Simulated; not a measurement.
# Ta: scans of the energy surface, part 2 of 2

The task, for Ta: disturb the structure and relax it again.

DFT PBEsol, scalar-relativistic, plane waves, PAW. The steps go on from the part before.

**6. Zero of the scan**

input.yaml

```yaml
crystal:
  lattice:
    - [0.0, -2.0877952334, -2.0877952334]
    - [-2.0877952334, 0.0, -2.0877952334]
    - [2.0877952334, 2.0877952334, -4.1755904667]
  atoms:
    - { symbol: Ta, position: [0.5, 0.5, 0.5] }
    - { symbol: Ta, position: [0.0, 0.0, 0.0] }
basis:
  ecutwfc: 420
kpoints:
  mp_grid: { grid: [12, 12, 14] }
hamiltonian:
  xc: pbesol
scf:
  occupations: { method: gaussian, width: 0.15 }
output:
  forces: true
  stress: true
  eigenvalues: true
```

Command:

```console
> dft run input.yaml --threads 1 --pin off --max-ram 2560MiB --backend cpu --events-out ev --progress --plain --runs-dir out
```

The log of the run, shortened:

```text
Warning: crystal.symmetry: narrowed to the stabiliser of the k-point mesh — unitary ops 24 → 8; excluded 16 operations that carry a point of the 12×12×14 mesh (shift [0, 0, 0]) off the mesh (the run samples exactly the mesh kpoints.mp_grid names, as under crystal.symmetry.detect: false, [...]
Warning: RAYON_NUM_THREADS=1 ignored (pool sized by the plan → 1); use --threads N
[...]
Pseudopotentials: kind: paw
Pseudopotential: Ta, paw, valence charge 13, recommended cutoff 420 eV (normal), Ta.paw
Functional definition: PBEsol
[...]
Crystal: 2 atoms, lattice volume = 36.402 Å³
Basis set: ecut = 420 eV, 683 PW (Γ), exchange–correlation on 40×40×72 points (8 copies of the dense FFT grid, shifted against one another)
Bands: 17, of which v1, the nominal top of the filled ones, is band 13 counted from 1 (12 counted from 0)
Symmetry: 8 space group operations
k-points: 554 of 2016
[...]
SCF iter   1: F=—  HF=-19612.482231 eV  |F-HF|=—  |Δ(HF+E_count)|=         —  Δρ=2.68e-3  dr2=1.08e-3  ethr=1.77e-3  ⟨swp⟩=5.1  Hψ=41439  notcnv=0
[...]
SCF iter   6: F=-19612.482303 eV  HF=-19612.482303 eV  |F-HF|=1.05e-8  |Δ(HF+E_count)|=   5.93e-9  Δρ=1.04e-5  dr2=1.47e-8  ethr=1.31e-10  ⟨swp⟩=2.3  Hψ=32563  notcnv=0
[...]
SCF converged after 6 iterations
Free energy (F): -19612.482303 eV
[...]
E sigma→0 (E₀):  -19612.470636 eV
Entropy (-TS):   -0.023334 eV (-11.667 meV/atom)
Fermi energy:    18.614791 eV
[...]
--- Forces (eV/Å), atoms counted from 1 ---
  atom   1  Ta     0.00000000     0.00000000     0.00000000
  atom   2  Ta    -0.00000000     0.00000000     0.00000000
[...]
--- Stress (GPa, compression-positive) ---
        0.215484      -0.121001       0.115636
       -0.121001       0.215484       0.115636
        0.115636       0.115636       0.195695
  P = ⅓ Tr σ = 0.2089 GPa (2.089 kbar)
--- Band table (eV; the first three rows and the last of 554) ---
  k-point 0: bands = ["-48.8345", "-48.7321", "-15.9357", "-14.9461", "-14.9460", "-14.7988", "-14.7958", "-14.7958", "10.3768", "13.8791", "18.8066", "18.8067", "19.0513", "19.0527", "19.0527", "19.4373", "22.1732"]
[...]
```

Wall time 14 s (1 thread of Arm Neoverse V2, shared host); peak memory 0.48 GiB.

The cell is repeated 2 times, 2 atoms in all. Reference values: F = -19612.4823 eV; pressure 0.21 GPa; largest force 0.000 eV/Å; gap on the mesh none (metal).

**7. The disturbance**

A zone-boundary wave of random shape, sigma 0.15 Å. Displacements in the unstrained cell, with the mean shift removed:

```csv
atom,ux (Å),uy (Å),uz (Å)
Ta1,0.094,0.328,0.053
Ta2,-0.094,-0.328,-0.053
```

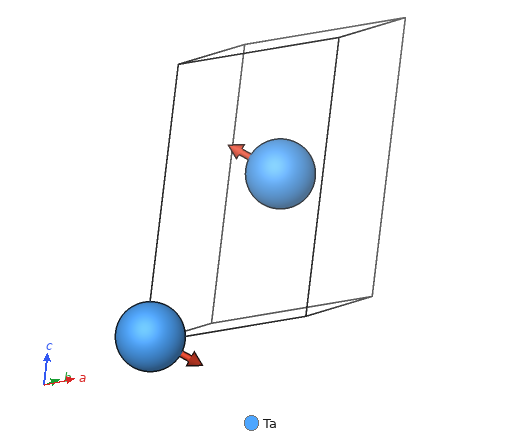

The displacements as arrows, enlarged. Each atom of the cell is drawn once.

**8. Single point of the disturbed structure**

input.yaml: that of step 6 with these lines changed.

```diff
@@ -6,4 +6,4 @@
   atoms:
-    - { symbol: Ta, position: [0.5, 0.5, 0.5] }
-    - { symbol: Ta, position: [0.0, 0.0, 0.0] }
+    - { symbol: Ta, position: [0.3870529915, 0.4991263453, 0.5441459693] }
+    - { symbol: Ta, position: [0.1129470085, 0.0008736547, -0.0441459693] }
 basis:
@@ -20 +20,5 @@
   eigenvalues: true
+  write_density: true
+  write_potential: true
+  elf: true
+  volumetric_format: npy
```

Command:

```console
> dft run input.yaml --threads 1 --pin off --max-ram 2560MiB --backend cpu --events-out ev --progress --plain --runs-dir out
```

The log of the run, shortened:

```text
Warning: RAYON_NUM_THREADS=1 ignored (pool sized by the plan → 1); use --threads N
[...]
[... 3 set-up lines as earlier in the session ...]
[...]
Crystal: 2 atoms, lattice volume = 36.402 Å³
Basis set: ecut = 420 eV, 683 PW (Γ), exchange–correlation on 40×40×72 points (8 copies of the dense FFT grid, shifted against one another)
Bands: 17, of which v1, the nominal top of the filled ones, is band 13 counted from 1 (12 counted from 0)
[... 2 set-up lines as earlier in the session ...]
k-points: 1012 of 2016
[...]
SCF iter   1: F=—  HF=-19611.428314 eV  |F-HF|=—  |Δ(HF+E_count)|=         —  Δρ=7.14e-3  dr2=9.02e-3  ethr=1.77e-3  ⟨swp⟩=5.0  Hψ=81171  notcnv=0
[...]
SCF iter   7: F=-19611.425715 eV  HF=-19611.425715 eV  |F-HF|=5.46e-11  |Δ(HF+E_count)|=   1.01e-8  Δρ=2.52e-6  dr2=9.71e-10  ethr=3.85e-10  ⟨swp⟩=8.9  Hψ=104459  notcnv=0
[...]
SCF converged after 7 iterations
Free energy (F): -19611.425715 eV
[...]
E sigma→0 (E₀):  -19611.412374 eV
Entropy (-TS):   -0.026682 eV (-13.341 meV/atom)
Fermi energy:    18.532176 eV
[...]
--- Forces (eV/Å), atoms counted from 1 ---
  atom   1  Ta    -3.50289598    -2.73954071     2.59144547
  atom   2  Ta     3.50289598     2.73954071    -2.59144547
[...]
--- Stress (GPa, compression-positive) ---
       25.996449       6.794458       0.413831
        6.794460       4.723049      -3.048022
        0.413830      -3.048022      14.197474
  P = ⅓ Tr σ = 14.9723 GPa (149.723 kbar)
--- Band table (eV; the first three rows and the last of 1012) ---
  k-point 0: bands = ["-48.8270", "-48.5148", "-16.4392", "-15.0937", "-14.8274", "-14.7214", "-14.6626", "-14.2803", "10.4844", "13.6668", "17.3409", "18.3358", "18.7318", "19.0379", "19.7816", "21.0374", "21.3831"]
[...]
```

It took 37 s on 1 thread of Arm Neoverse V2, shared host; peak memory 0.7 GiB.

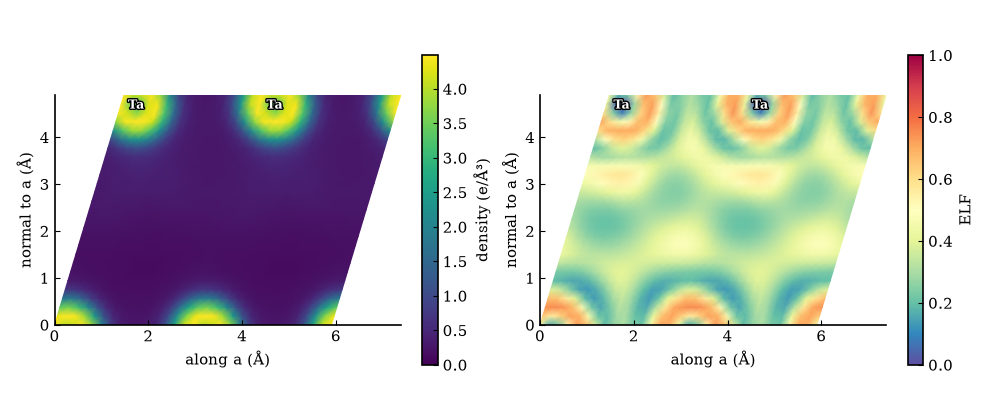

Density (left) and ELF (right) in a lattice plane of the grid's cell (edges 2.95 and 5.11 Å, at 0.001 of the third edge), which holds Ta. Only atoms in the plane are labelled. Both are smooth fields of the valence electrons: close to the nuclei they are not physical.

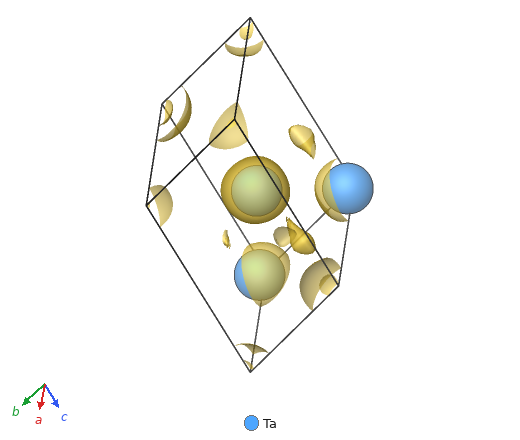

Surface of ELF = 0.56, drawn in one cell.

Maxima of ELF outside the ion cores: 0.62 between the atoms, 1.7 Å from Ta.

**9. Relaxing from there**

input.yaml: that of step 8 with these lines changed.

```diff
@@ -20,5 +20,5 @@
   eigenvalues: true
-  write_density: true
-  write_potential: true
-  elf: true
-  volumetric_format: npy
+relax:
+  adjacent_minimum: "off"
+  f_tol: 0.01
+  max_steps: 80
```

Command:

```console
> dft run input.yaml --threads 1 --pin off --max-ram 2560MiB --backend cpu --events-out ev --progress --plain --runs-dir out
```

The log of the run, shortened:

```text
Warning: output.stress: scf.convergence.dr2_threshold = 1e-7 eV (the SCF's general default) is looser than the 2e-10 eV advised for a printed stress (1e-10 eV for each atom of the cell: 2). What an SCF threshold leaves in a stress goes as its square root, and in the free energy as the [...]
Warning: RAYON_NUM_THREADS=1 ignored (pool sized by the plan → 1); use --threads N
[...]
[... 3 set-up lines as earlier in the session ...]
[...]
Crystal: 2 atoms, lattice volume = 36.402 Å³
Basis set: ecut = 420 eV, 683 PW (Γ), exchange–correlation on 40×40×72 points (8 copies of the dense FFT grid, shifted against one another)
Bands: 17, of which v1, the nominal top of the filled ones, is band 13 counted from 1 (12 counted from 0)
[... 2 set-up lines as earlier in the session ...]
k-points: 1012 of 2016
[...]
SCF converged after 6 iterations
Free energy (F): -19612.533923 eV
[...]
E sigma→0 (E₀):  -19612.523237 eV
Entropy (-TS):   -0.021373 eV (-10.686 meV/atom)
Fermi energy:    18.553664 eV
[...]
--- Forces (eV/Å), atoms counted from 1 ---
  atom   1  Ta     0.00518084     0.00072108     0.00211353
  atom   2  Ta    -0.00518084    -0.00072108    -0.00211353
[...]
--- Stress (GPa, compression-positive) ---
        7.143979       3.951128      -4.169455
        3.951128      -3.686283       0.395267
       -4.169455       0.395267      -3.362614
  P = ⅓ Tr σ = 0.0317 GPa (0.317 kbar)
--- Band table (eV; the first three rows and the last of 1012) ---
  k-point 0: bands = ["-48.8341", "-48.6827", "-16.1767", "-14.8864", "-14.8743", "-14.8645", "-14.8503", "-14.5450", "10.4168", "14.0923", "17.7936", "19.0354", "19.2926", "19.4504", "19.4715", "19.6263", "22.1957"]
[...]
--- Relaxed structure (5 steps of the walk, 5 accepted, 0 SCFs on fresh bases) ---
  F+E_penalty+E_count = -19612.53392331 eV   max|allowed force component| = 5.181e-3 eV/Å
  atoms:
    - { symbol: Ta, position: [0.3718370872659104, 0.5024884177433672, 0.5002491792946407] }
    - { symbol: Ta, position: [0.12816291273408953, -0.0024884177433672564, -0.00024917929464073063] }
```

Run time: 2.4 min. Hardware: 1 thread of Arm Neoverse V2, shared host; peak memory 0.73 GiB.

The steps of the relaxation:

```csv
step,E - E(step 1) (eV/cell),largest force component (eV/Å)
1,0.0000,3.5026
2,-1.0900,0.3628
3,-1.1024,0.2528
4,-1.1082,0.0052
5,-1.1082,0.0052
```

Step 1 is the start.

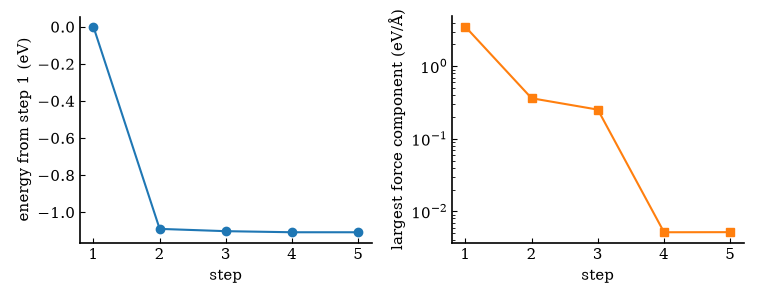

Energy and largest force along the relaxation.

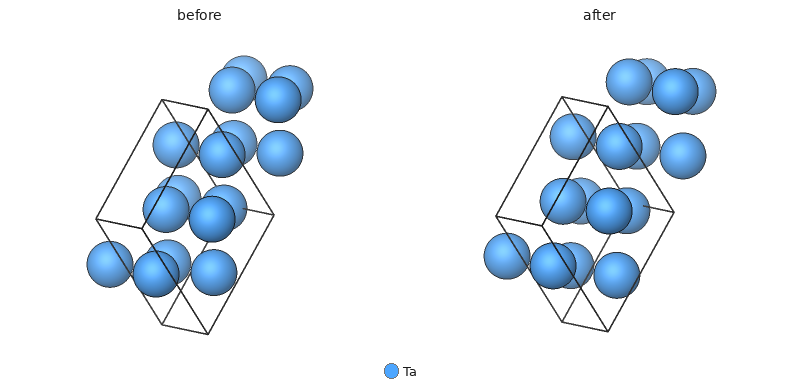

The structure before (left) and after (right) the relaxation, drawn at the same scale.

**10. Results**

This closing draws on all 2 parts.

```
                                                                           quantity                                      value
                    cost of the disturbance (symmetry broken, then relaxed, step 3)                              12.1 meV/atom
  end of the relaxation, from the reference (symmetry broken, then relaxed, step 3)                              +0.0 meV/atom
                          final space group (symmetry broken, then relaxed, step 3)  Fm-3m (tolerance 0.05 Å; reference Fm-3m)
                  cost of the disturbance (test of stability by relaxation, step 7)                             528.3 meV/atom
end of the relaxation, from the reference (test of stability by relaxation, step 7)                             -25.8 meV/atom
                        final space group (test of stability by relaxation, step 7)   C2/c (tolerance 0.05 Å; reference Fm-3m)
```

What this shows: Symmetry broken, then relaxed, step 3: it comes back to the reference (within 1.5 meV/atom), so the structure resists this disturbance. Test of stability by relaxation, step 7: it ends 25.8 meV/atom below the reference in C2/c: the more symmetric structure was not the lowest nearby. The runs treat Ta without spin-orbit coupling.
